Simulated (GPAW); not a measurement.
**Li: plasmons and their dispersion**

What would EELS show for Li at finite q?

Main program and level: GPAW 26.7.0; DFT, PBE, plane-wave PAW (GPAW data sets), scalar-relativistic, RPA, finite momentum transfer.

### 1. The starting structure

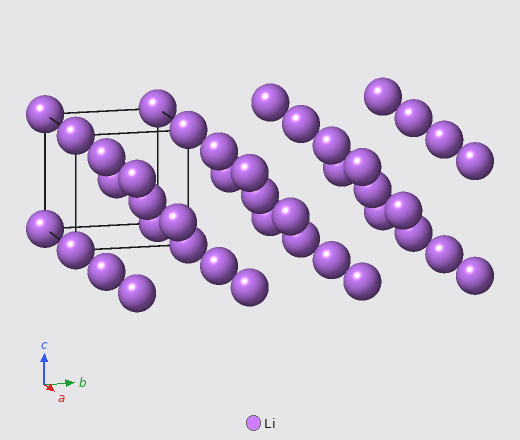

The starting structure, seen slightly off an axis (lithium purple). 3×3×1 cells are drawn. This picture shows the conventional cell, with its axes. Some periodic images of atoms are drawn too.

### 2. Ground state

First the ground state: is it a metal or has it a gap?

This step: DFT, PBE, plane-wave PAW (GPAW data sets), scalar-relativistic, ground state (GPAW 26.7.0).

gs.py reads:

```python
from ase import Atoms
from ase.dft.bandgap import bandgap
from gpaw import GPAW, PW, FermiDirac

atoms = Atoms(['Li'],
              cell=[[-1.754650000000, 1.754650000000, 1.754650000000],
                    [1.754650000000, -1.754650000000, 1.754650000000],
                    [1.754650000000, 1.754650000000, -1.754650000000]],
              scaled_positions=[[0.000000000000, 0.000000000000, 0.000000000000]],
              pbc=[True, True, True])
atoms.calc = GPAW(mode=PW(500), xc='PBE', kpts={'size': (9, 9, 9), 'gamma': True},
                  occupations=FermiDirac(0.05), maxiter=150, txt='gs.txt')
print('energy (eV)', atoms.get_potential_energy())
print('Fermi level (eV)', atoms.calc.get_fermi_level())
print('valence electrons', atoms.calc.get_number_of_electrons())
print('gap (eV)', bandgap(atoms.calc, output=None)[0])
print('direct gap (eV)', bandgap(atoms.calc, direct=True, output=None)[0])
atoms.calc.write('gs.gpw')
```

On the command line:

```bash
> OMP_NUM_THREADS=1 python gs.py
```

Numbers of over 12 decimals in the logs are rounded to 6 here.

The program printed:

```text
__  _  _
 | _ |_)|_||  |
 |__||  | ||/\| - 26.7.0

Versions:
  Python: 3.12.14
  ASE:    3.29.0
  Numpy:  2.5.5
  Scipy:  1.18.1
  Libxc:  7.0.0

Input parameters:
  mode=PW(ecut=500.0),
  kpts=MonkhorstPack(size=(9, 9, 9), gamma=True),
  maxiter=150,
  occupations=Occupations(name='fermi-dirac', width=0.05, fixmagmom=False),
  xc=XC(name='PBE')

Diagonalizing LCAO Hamiltonian
Converting LCAO to pw mode

       Li

[...]
Fermi level: 0.164
Eigenvalues  # (at kpt = [0.000, 0.000, 0.000])
| band index |      eig [eV] | occ [0-2] |
|          0 |        -3.302 |     2.000 |
|          1 |        14.244 |     0.000 |
|          2 |        14.244 |     0.000 |
|          3 |        14.244 |     0.000 |

No gap
No difference between direct/indirect transitions

--- standard output ---
energy (eV) -1.900305
Fermi level (eV) 0.163988
valence electrons 1.0
gap (eV) 0.0
direct gap (eV) 0.0
[key lines of the parts left out:]
Converged in 7 steps
Free energy:      -1.902866
dipole moment: (-1.009884, -1.009884, -1.009884)  # |e|*Ang
```

Elapsed: 1.8 s, on 1 thread of Arm Neoverse V2, shared host; peak memory 0.12 GiB.

This step gave:

| Property | Result |
| --- | --- |
| energy | -1.900 eV |
| Fermi energy | 0.1640 eV |
| electrons | 1 |

There are states at the Fermi level within the smearing, so the occupations stay smeared.

### 3. Bands for the response

The response needs many more empty bands than the density does.

This step: DFT, PBE, plane-wave PAW (GPAW data sets), scalar-relativistic, bands at fixed density (GPAW 26.7.0).

nscf.py reads:

```python
from ase.dft.bandgap import bandgap
from gpaw import GPAW, FermiDirac

calc = GPAW('gs.gpw').fixed_density(kpts={'size': (17, 17, 17), 'gamma': True}, nbands=26, convergence={'bands': 20},
                                    occupations=FermiDirac(0.05), txt='nscf.txt')
print('gap (eV)', bandgap(calc, output=None)[0])
print('direct gap (eV)', bandgap(calc, direct=True, output=None)[0])
print('top band over the Fermi level (eV)', min(calc.get_eigenvalues(kpt=k)[19] for k in range(len(calc.get_ibz_k_points()))) - calc.get_fermi_level())
calc.write('full.gpw', mode='all')
```

On the command line:

```bash
> OMP_NUM_THREADS=1 python nscf.py
```

The program printed:

```text
Diagonalizing LCAO Hamiltonian
Converting LCAO to pw mode
convergence criteria:
- Maximum integral of absolute [eigenst]ate change: 4e-08 eV^2 / valence electron
maximum number of iterations: 150

SCF iterations
|iter     |      energy | eigst |  dens |
|iter:   1||             | +4.50 |       |
|iter:   2||             | +2.70 |       |
|iter:   3||             | -0.03 |       |
[...]
|iter:  14||             | -6.48 |       |
|iter:  15||             | -6.98 |       |
|iter:  16||             | -7.59c|       |
SCF steps: 16
  __  _  _
 | _ |_)|_||  |
 |__||  | ||/\| - 26.7.0

Versions:
  Python: 3.12.14
  ASE:    3.29.0
  Numpy:  2.5.5
  Scipy:  1.18.1
  Libxc:  7.0.0

Input parameters:
  mode=PW(ecut=500.0),
  convergence={'bands': 20},
  gpts=array([16, 16, 16]),
  kpts=MonkhorstPack(size=(17, 17, 17), gamma=True),
  maxiter=150,
  nbands=26,
  occupations=Occupations(name='fermi-dirac', width=0.05, fixmagmom=False),
  parallel={},
  xc=XC(name='PBE')

--- standard output ---
gap (eV) 0.0
direct gap (eV) 0.0
top band over the Fermi level (eV) 44.837281
```

Run time: 32 s. Hardware: 1 thread; peak memory 0.17 GiB.

### 4. Loss at finite momentum

The inverse dielectric function at finite momentum is what electrons and inelastic X-rays measure.

This step: DFT, PBE, plane-wave PAW (GPAW data sets), scalar-relativistic, RPA, finite momentum transfer (GPAW 26.7.0).

eels.py reads:

```python
import numpy as np
from gpaw.response.df import DielectricFunction

df = DielectricFunction('full.gpw', frequencies={'type': 'nonlinear', 'domega0': 0.03, 'omega2': 8},
                        ecut=50,
                        eta=0.15,
                        nbands=20,
                        txt='df.txt')
for i, q_c in enumerate([[0.0588235294, 0.0000000000, 0.0000000000], [0.1176470588, 0.0000000000, 0.0000000000], [0.2352941176, 0.0000000000, 0.0000000000], [0.2941176471, 0.0000000000, 0.0000000000], [0.3529411765, 0.0000000000, 0.0000000000], [0.4117647059, 0.0000000000, 0.0000000000]]):
    df.get_eels_spectrum(xc='RPA', q_c=np.array(q_c), filename=f'eels_{i}.csv')
```

On the command line:

```bash
> OMP_NUM_THREADS=1 python eels.py
```

The program printed:

```text
Using integrator: PointIntegrator
NonLinearFrequencyDescriptor(from 0.000 to 65.392 eV, 498 points)
Nonperiodic BCs:  [False False False]
Using integrator: PointIntegrator
NonLinearFrequencyDescriptor(from 0.000 to 65.392 eV, 498 points)
Nonperiodic BCs:  [False False False]
Using integrator: PointIntegrator

Calculating chi0 body with:
    Ground state adapter containing:
    Number of spins: 1
    Number of kpoints: 4913
    Number of irreducible kpoints: 165
    Number of completely occupied states: 0
    Number of partially occupied states: 1

    Linear response parametrization:
    q_c: [0.0588235294, 0.0, 0.0]
    Number of frequency points: 498
    Planewave cutoff: 50.0
    Number of bands: 20
    Number of planewaves: 17
    Broadening (eta): 0.15

Integrating chi0 body.

Symmetries of q_c:
    Direct symmetries (Uq -> q): 4
    Indirect symmetries (TUq -> q): 0
In total 4 allowed symmetries.

1377 groups of equivalent kpoints. 71.972318% reduction.

Integral kind: spectral function
```

Wall time 36 s (1 thread); peak memory 0.14 GiB.

This step gave:

| Quantity | Value |
| --- | --- |
| centre of weight of the strongest loss peak in the window | 7.140 eV |

The loss function −Im 1/ε(q,E) has structure finer than the step of the table below, so its rows give means over 2.5 eV, whole bins alone (the curve runs from 0 to 36 eV). Peaks (eV: height): q = 0.15 Å⁻¹ 6.66: 3.14; q = 0.30 Å⁻¹ 7.04: 2.80; q = 0.60 Å⁻¹ 7.97: 3.69; q = 0.74 Å⁻¹ 8.70: 3.21; q = 0.89 Å⁻¹ 9.62: 2.62.

The momentum lies along (0.00, 0.71, 0.71); sum at mesh points, not converged in k. Loss function −Im 1/ε(q,E) against energy loss; means over each step:

| energy loss (eV) | q = 0.15 Å⁻¹ | q = 0.30 Å⁻¹ | q = 0.60 Å⁻¹ | q = 0.74 Å⁻¹ | q = 0.89 Å⁻¹ | q = 1.04 Å⁻¹ |
| --- | --- | --- | --- | --- | --- | --- |
| 2.5 | 0.0839 | 0.116 | 0.133 | 0.132 | 0.136 | 0.138 |
| 5.0 | 0.841 | 0.661 | 0.391 | 0.432 | 0.439 | 0.420 |
| 7.5 | 2.28 | 2.32 | 2.08 | 1.38 | 0.722 | 0.552 |
| 10.0 | 0.759 | 0.783 | 0.938 | 1.36 | 1.70 | 1.30 |
| 12.5 | 0.320 | 0.322 | 0.344 | 0.371 | 0.442 | 0.753 |
| 15.0 | 0.142 | 0.146 | 0.164 | 0.171 | 0.177 | 0.195 |
| 17.5 | 0.0509 | 0.0529 | 0.0542 | 0.0566 | 0.0621 | 0.0741 |
| 20.0 | 0.0281 | 0.0302 | 0.0359 | 0.0399 | 0.0469 | 0.0554 |
| 22.5 | 0.0146 | 0.0149 | 0.0194 | 0.0250 | 0.0309 | 0.0363 |
| 25.0 | 0.0106 | 0.0113 | 0.0168 | 0.0212 | 0.0258 | 0.0287 |
| 27.5 | 0.00757 | 0.00874 | 0.0117 | 0.0136 | 0.0163 | 0.0206 |
| 30.0 | 0.00653 | 0.00725 | 0.0103 | 0.0119 | 0.0135 | 0.0161 |
| 32.5 | 0.00469 | 0.00532 | 0.00696 | 0.00825 | 0.0100 | 0.0115 |

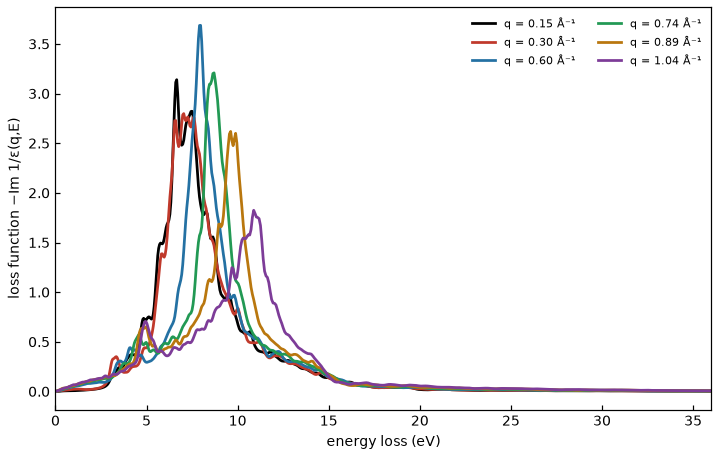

Loss function −Im 1/ε(q,E), plotted against energy loss.

### 5. Outcome

| Item | Value |
| --- | --- |
| centre of weight of the strongest loss peak in the window (loss at finite momentum, q = 0.15 per Å) | 7.14 eV |

In words: At q = 0.15 Å⁻¹ the loss function has distinct maxima near 6.6 eV and 7.5 eV. Loss at finite momentum: the centre of weight of the main loss peak, taken over the points above half height, moves from 7.1 eV at q = 0.15 Å⁻¹ to 10.7 eV at 1.04 Å⁻¹. Heights and fine structure depend on the k-mesh and the broadening typed. The window ends at 36 eV, and stronger loss can lie above it. 

[Machine, clock and banner lines and Python warnings are left out of the logs.]

[Logs are printed without paths, hosts, clocks, repeated set-up lines and the standing remarks that a program may print on its own settings, such as how far it seeks lower states.]

[Hosts, paths, dates, database ids (printed as entryN), source tags and the programs' standing remarks are cut or masked in the printed files.]
